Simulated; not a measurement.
# Hf2SnSe6: single-point calculation

Hf2SnSe6 (P-3m1, 9 atoms in the cell), computed with DFT, PBE, plane waves, PAW, no spin polarisation.

The structure was made by a generator, so it may or may not be a known phase.

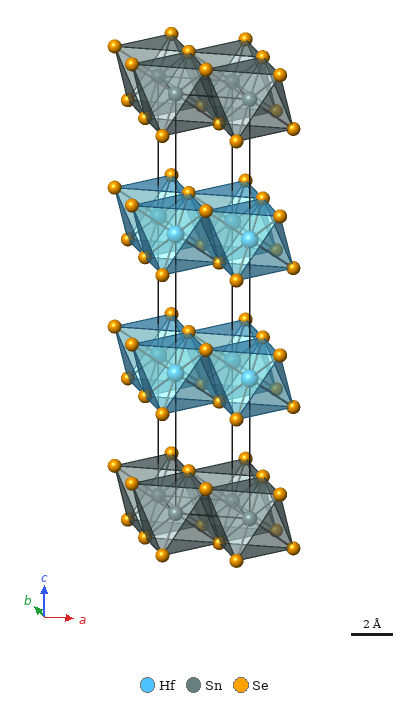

Figure 1. The input geometry (polyhedral view of the cell of the calculation, seen slightly off an axis; polyhedra are completed across the faces of the cell).

Input file
```yaml
crystal:
  lattice:
    - [3.8050553169, 0.0, 0.0]
    - [-1.9025276584, 3.2952745673, 0.0]
    - [0.0, 0.0, 21.1925655784]
  atoms:
    - { symbol: Hf, position: [0.0, 0.0, 0.3343253363] }
    - { symbol: Hf, position: [0.0, 0.0, 0.6656746637] }
    - { symbol: Sn, position: [0.0, 0.0, 0.0] }
    - { symbol: Se, position: [0.6666666667, 0.3333333333, 0.2606139478] }
    - { symbol: Se, position: [0.6666666667, 0.3333333333, 0.5919773241] }
    - { symbol: Se, position: [0.6666666667, 0.3333333333, 0.9237542421] }
    - { symbol: Se, position: [0.3333333333, 0.6666666667, 0.0762457579] }
    - { symbol: Se, position: [0.3333333333, 0.6666666667, 0.4080226759] }
    - { symbol: Se, position: [0.3333333333, 0.6666666667, 0.7393860522] }
basis:
  ecutwfc: 420
kpoints:
  mp_grid: { grid: [12, 12, 2] }
hamiltonian:
  xc: pbe
scf:
  occupations: { method: gaussian, width: 0.02 }
  eigensolver: { kind: davidson }
output:
  forces: true
  eigenvalues: true
  stress: true
```

Machine: 1 thread of Intel Xeon (Granite Rapids), 176 GiB of memory available, shared host.

Launch command:
```bash
dft run input.yaml --threads 1 --pin off --max-ram 2560MiB --backend cpu --events-out ev --progress --plain --runs-dir out
```

Log
```
Engine: dft, x86_64-unknown-linux-gnu
Pseudopotentials: kind: paw
Pseudopotential: Hf, paw, valence charge 26, recommended cutoff 420 eV (normal), Hf.paw
Pseudopotential: Sn, paw, valence charge 14, recommended cutoff 420 eV (normal), Sn.paw
Pseudopotential: Se, paw, valence charge 16, recommended cutoff 420 eV (normal), Se.paw
Functional definition: PBE
  parameter kappa = 0.804
  parameter beta = 0.06672455060314922
  exchange = pbe_x(kappa = kappa, mu = beta*pi^2/3)
  correlation = pbe_c(beta = beta)
Crystal: 9 atoms, lattice volume = 265.727 Å³
Basis set: ecut = 420 eV, 5171 PW (Γ), exchange–correlation on 54×54×288 points (8 copies of the dense FFT grid, shifted against one another)
Bands: 98, of which v1, the nominal top of the filled ones, is band 81 counted from 1 (80 counted from 0)
Symmetry: 12 space group operations
Space group: P-3m1 (ITA 164), of the structure as read, at distance tolerance 6.4e-5 Å
k-points: 38 of 288
Non-local potential: Hf, projectors of the file, l = 0: 3, l = 1: 2, l = 2: 2, l = 3: 3
Non-local potential: Sn, projectors of the file, l = 0: 2, l = 1: 2, l = 2: 2, l = 3: 2
Non-local potential: Se, projectors of the file, l = 0: 2, l = 1: 2, l = 2: 3, l = 3: 1
PAW form: soft (Blöchl's): semilocal exchange-correlation on the pseudo side does not see the compensation charge
PAW one-centre angular grid: Hf, 590 points (default); XC on 64 Gauss nodes
PAW one-centre angular grid: Sn, 590 points (default); XC on 64 Gauss nodes
PAW one-centre angular grid: Se, 590 points (default); XC on 64 Gauss nodes
Initial density: superposition of atomic densities (neutral atoms: chi_scale 0, normalization atom), corrected by the library's trained network
Initial wavefunctions: pseudopotential atomic-orbital guess
Functional: x = pbe(κ = 0.804, μ = 0.2195149727645171), c = pbe(β = 0.06672455060314922)
SCF iter   1: F=—  HF=-70290.458012 eV  |F-HF|=—  |Δ(HF+E_count)|=         —  Δρ=1.44e-3  dr2=8.92e-3  ethr=1.77e-3  ⟨swp⟩=8.1  Hψ=14334  notcnv=0  reapply=1
preconditioner: auto → Resta (q_TF=auto, 2.512 Å⁻¹)  ε∞=3.5  [insulator: Δε(μ)=0.530 eV  Ē_g=13.384 eV  σ=0.020 eV  W_gap=1.00  n_scr=82 (ndim 8)  ℏωp=21.1 eV  f_vac=0.224  D(μ)=0.00/eV (n_scr^D=0)  ε∞_Penn≈3.5]
SCF iter   2: F=—  HF=-70290.460032 eV  |F-HF|=—  |Δ(HF+E_count)|=   2.02e-3  Δρ=8.25e-4  dr2=1.54e-3  ethr=5.51e-6  ⟨swp⟩=5.8  Hψ=11237  notcnv=0  defer=28
SCF iter   3: F=—  HF=-70290.460732 eV  |F-HF|=—  |Δ(HF+E_count)|=   7.00e-4  Δρ=3.15e-4  dr2=7.58e-4  ethr=9.52e-7  ⟨swp⟩=4.9  Hψ=7590  notcnv=0  defer=4
automatic band count: iteration 3 solves 91 bands in place of 98: the levels show a gap, and the empty bands left out lie too high to hold charge; the band table lists the bands solved (type scf.n_extra_bands for more)
SCF iter   4: F=—  HF=-70290.460981 eV  |F-HF|=—  |Δ(HF+E_count)|=   2.49e-4  Δρ=1.18e-4  dr2=1.25e-4  ethr=4.68e-7  ⟨swp⟩=5.3  Hψ=7418  notcnv=0  defer=21
SCF iter   5: F=—  HF=-70290.461029 eV  |F-HF|=—  |Δ(HF+E_count)|=   4.80e-5  Δρ=4.75e-5  dr2=1.31e-5  ethr=7.71e-8  ⟨swp⟩=4.2  Hψ=7354  notcnv=0  defer=12
SCF iter   6: F=—  HF=-70290.461045 eV  |F-HF|=—  |Δ(HF+E_count)|=   1.62e-5  Δρ=2.20e-5  dr2=2.85e-6  ethr=8.08e-9  ⟨swp⟩=4.6  Hψ=10051  notcnv=0  defer=2
SCF iter   7: F=—  HF=-70290.461044 eV  |F-HF|=—  |Δ(HF+E_count)|=   4.65e-7  Δρ=1.07e-5  dr2=4.94e-7  ethr=1.76e-9  ⟨swp⟩=4.0  Hψ=9227  notcnv=0
SCF iter   8: F=-70290.461044 eV  HF=-70290.461044 eV  |F-HF|=3.42e-8  |Δ(HF+E_count)|=   1.98e-7  Δρ=4.03e-6  dr2=7.04e-8  ethr=3.05e-10  ⟨swp⟩=3.9  Hψ=8294  notcnv=0
the search or the solves at the SCF's close seem to have found levels that the self-consistency loop had missed (the run counts 1). By its estimate they hold under 1e-12 electrons; where the run keeps them, the occupations were computed again with them
SCF 1 converged in 8 iterations: F = -70290.461044 eV  dr2 = 7.04e-8
  Residual-converged pass: ⟨swp⟩=3.7  Hψ=8742  notcnv=0  max |occ|·‖R‖ = 6.6e-6 eV (tolerance 6.7e-6 eV)  dr2=7.23e-8  dr2_onsite=4.04e-8  max |Δocc| = 5.1e-62
  greatest PAW one-centre occupation: 1.000 electrons in one spin orbital (limit 2), on the Se atom at site 6 (counted from 0), in its partial waves of l = 2
```

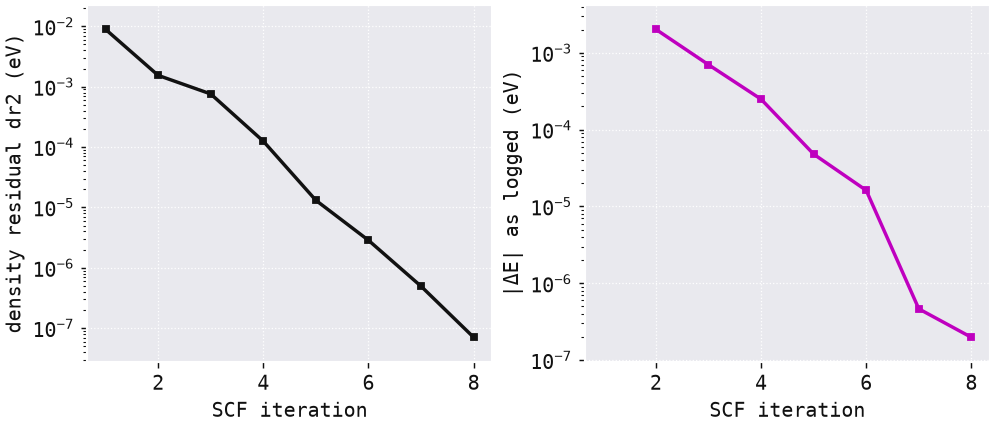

Figure 2. Convergence of the self-consistent field: density residual dr2 and size of the energy change against the SCF iteration. The residual falls at every step.

```
SCF converged after 8 iterations
Free energy (F): -70290.461044 eV
Harris-Foulkes:  -70290.461044 eV  (|F-HF|=3.42e-8)
Internal energy: -70290.461044 eV  (E = F + TS)
E sigma→0 (E₀):  -70290.461044 eV
Fermi energy:    7.831328 eV
--- Per-component energies (eV) ---
  E_band       = -3009.291343
  E_kinetic    = 1736.263346
  E_local      = -38303.739247  (includes V_loc(G=0)·N_el)
  E_nonlocal   = -6095.682027
  E_hartree    = 18530.683807
  E_xc         = -1604.564912
  E_vxc        = -1213.349128  (∫ρ·V_xc dr)
  E_paw        = -29460.017750  (= ΣΔE_a)
  E_vpaw       = 3805.845801  (= ΣTr[D̂ρ^β])
  E_aug_tail   = -0.003578  (compensation charges beyond the density's cutoff)
  E_ewald      = -15093.400684
  E_smearing   = -0.000000  (= −TS)
  E_closure    = -0.000000  (closes the sum)
  Σ components = -70290.461044   (vs F -70290.461044, Δ=0.00e0)
--- Forces (eV/Å), atoms counted from 1 ---
  atom   1  Hf     0.00000000     0.00000000    -0.00017487
  atom   2  Hf    -0.00000000    -0.00000000     0.00017487
  atom   3  Sn    -0.00000000     0.00000000     0.00000000
  atom   4  Se    -0.00000000     0.00000000     0.00086228
  atom   5  Se    -0.00000000     0.00000000     0.00103840
  atom   6  Se     0.00000000     0.00000000     0.00025174
  atom   7  Se    -0.00000000    -0.00000000    -0.00025174
  atom   8  Se     0.00000000    -0.00000000    -0.00103840
  atom   9  Se     0.00000000    -0.00000000    -0.00086228
  max |Σ_I F_I| component: 2.54e-17 eV/Å
--- Stress (GPa, compression-positive) ---
        0.002982       0.000000       0.000000
        0.000000       0.002982       0.000000
        0.000000       0.000000      -0.002469
  P = ⅓ Tr σ = 0.0012 GPa (0.012 kbar)
--- Band table (eV; the first three rows and the last of 38) ---
  k-point 0: bands = ["-54.9761", "-54.9761", "-39.3919", "-39.3919", "-39.3919", "-39.3919", "-39.3734", "-39.3734", "-39.3732", "-39.3732", "-39.3659", "-39.3657", "-39.1569", "-39.1569", "-39.1569", "-39.1569", "-39.1564", "-39.1564", "-39.1564", "-39.1564", "-39.1504", "-39.1504", "-39.1504", "-39.1504", "-39.1498", "-39.1498", "-39.1498", "-39.1498", "-39.1476", "-39.1476", "-39.1472", "-39.1472", "-23.6123", "-23.6123", "-23.5477", "-23.5477", "-23.5477", "-23.5477", "-13.8489", "-13.8489", "-13.8077", "-13.7978", "-13.7978", "-6.2186", "-5.5471", "-5.5226", "-5.0535", "-5.0486", "-4.9506", "-4.9506", "-4.9308", "-4.9249", "-4.9249", "-4.9249", "-4.9249", "-4.9205", "-4.9205", "-4.9205", "-4.9205", "-4.9190", "-4.9190", "-4.3725", "-4.3360", "1.5624", "3.2419", "3.4299", "5.1367", "5.1367", "5.1411", "5.1411", "5.9463", "6.3077", "6.9082", "6.9082", "6.9528", "7.2898", "7.2898", "7.5890", "7.5890", "7.6047", "7.6047", "8.9780", "9.1167", "9.1167", "9.1200", "9.1200", "9.5868", "9.6345", "10.5228", "11.9939", "11.9939"]
  k-point 1: bands = ["-54.9761", "-54.9761", "-39.3919", "-39.3919", "-39.3919", "-39.3919", "-39.3734", "-39.3734", "-39.3732", "-39.3732", "-39.3659", "-39.3657", "-39.1569", "-39.1569", "-39.1569", "-39.1569", "-39.1564", "-39.1564", "-39.1564", "-39.1564", "-39.1504", "-39.1504", "-39.1504", "-39.1504", "-39.1498", "-39.1498", "-39.1498", "-39.1498", "-39.1476", "-39.1476", "-39.1472", "-39.1472", "-23.6123", "-23.6123", "-23.5477", "-23.5477", "-23.5477", "-23.5477", "-13.8489", "-13.8489", "-13.8077", "-13.7978", "-13.7978", "-6.2186", "-5.5481", "-5.5215", "-5.0544", "-5.0478", "-4.9506", "-4.9506", "-4.9308", "-4.9249", "-4.9249", "-4.9249", "-4.9249", "-4.9205", "-4.9205", "-4.9205", "-4.9205", "-4.9190", "-4.9190", "-4.3714", "-4.3370", "1.5626", "3.2261", "3.4492", "5.1367", "5.1367", "5.1411", "5.1411", "5.8489", "6.5515", "6.7850", "6.9081", "6.9081", "7.2898", "7.2898", "7.5886", "7.5886", "7.6050", "7.6050", "9.0228", "9.1167", "9.1167", "9.1199", "9.1199", "9.5404", "9.6575", "10.5209", "11.9917", "11.9938"]
  k-point 2: bands = ["-54.9759", "-54.9759", "-39.3919", "-39.3919", "-39.3919", "-39.3919", "-39.3734", "-39.3734", "-39.3732", "-39.3732", "-39.3658", "-39.3657", "-39.1569", "-39.1569", "-39.1569", "-39.1569", "-39.1564", "-39.1564", "-39.1563", "-39.1563", "-39.1504", "-39.1504", "-39.1504", "-39.1504", "-39.1499", "-39.1499", "-39.1498", "-39.1498", "-39.1476", "-39.1476", "-39.1472", "-39.1472", "-23.6107", "-23.6107", "-23.5554", "-23.5554", "-23.5495", "-23.5495", "-13.8513", "-13.8460", "-13.8058", "-13.8000", "-13.7979", "-6.1515", "-5.4866", "-5.4626", "-5.0467", "-5.0419", "-4.9501", "-4.9501", "-4.9248", "-4.9248", "-4.9248", "-4.9248", "-4.9202", "-4.9202", "-4.9200", "-4.9200", "-4.9163", "-4.9162", "-4.8827", "-4.3732", "-4.3379", "1.5564", "3.3234", "3.5079", "4.9097", "4.9495", "5.1688", "5.1744", "6.0062", "6.2362", "6.5468", "6.6778", "6.9000", "6.9957", "7.0114", "7.0835", "7.3416", "7.3588", "7.3822", "9.1352", "9.1376", "9.3306", "9.3741", "9.3772", "9.8182", "9.9036", "10.9668", "11.8154", "12.0257"]
  k-point 37: bands = ["-54.9728", "-54.9728", "-39.3916", "-39.3915", "-39.3915", "-39.3915", "-39.3736", "-39.3734", "-39.3734", "-39.3733", "-39.3655", "-39.3655", "-39.1567", "-39.1566", "-39.1566", "-39.1566", "-39.1562", "-39.1562", "-39.1559", "-39.1559", "-39.1503", "-39.1503", "-39.1503", "-39.1503", "-39.1499", "-39.1499", "-39.1497", "-39.1497", "-39.1472", "-39.1472", "-39.1468", "-39.1468", "-23.6256", "-23.6256", "-23.6256", "-23.6256", "-23.5852", "-23.5852", "-13.8586", "-13.8586", "-13.8022", "-13.8022", "-13.7766", "-4.9701", "-4.9701", "-4.9700", "-4.9700", "-4.9432", "-4.9432", "-4.9348", "-4.9348", "-4.9284", "-4.9284", "-4.9284", "-4.9284", "-4.9136", "-4.9136", "-4.3291", "-4.3291", "-4.2648", "-4.2648", "-4.2643", "-4.2643", "0.2462", "3.6452", "3.6466", "3.6466", "3.6855", "4.0081", "4.0919", "4.0919", "4.1222", "4.1222", "5.4908", "5.5288", "5.5288", "5.5695", "5.5857", "5.5857", "6.3865", "6.3865", "9.0392", "9.7444", "9.7728", "10.4276", "10.4276", "10.5379", "10.5379", "12.2125", "12.2125", "12.6146"]
```

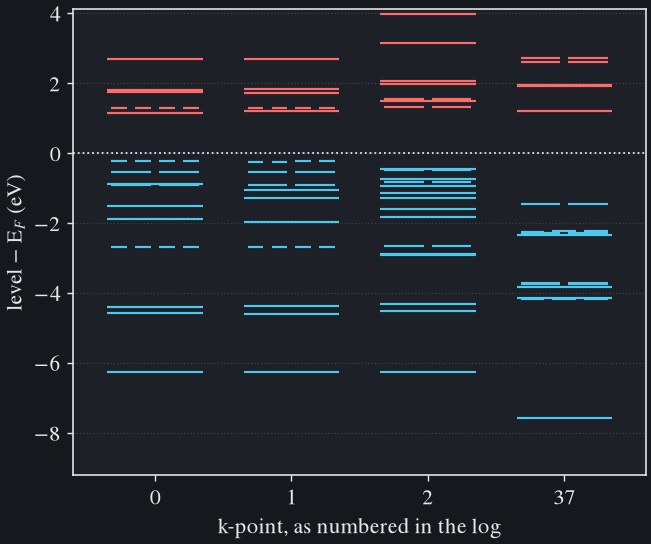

Figure 3. Kohn–Sham levels near the Fermi level (dotted) at the few k-points that the log prints; levels within 0.02 eV of each other stand side by side. Among these points the highest filled and lowest empty levels are 1.37 eV apart; the gap on the full mesh, 0.45 eV, has an edge at a point that isn't printed.

Results in brief

| quantity | value |
| --- | --- |
| outcome | converged |
| space group (tolerance 0.01 Å) | P-3m1 (164) |
| electrons treated | 162 |
| free energy | −70290.4610 eV |
| Fermi energy | 7.831 eV |
| gap on the k-point mesh | 0.45 eV |
| pressure | 0.00 GPa |
| largest force (length of the vector) | 0.001 eV/Å |
| wall time | 44 s |
| peak memory | 0.92 GiB |

Settings chosen away from the usual ones: scf.eigensolver.kind set to davidson. Spin–orbit coupling is left out, which matters for Hf.
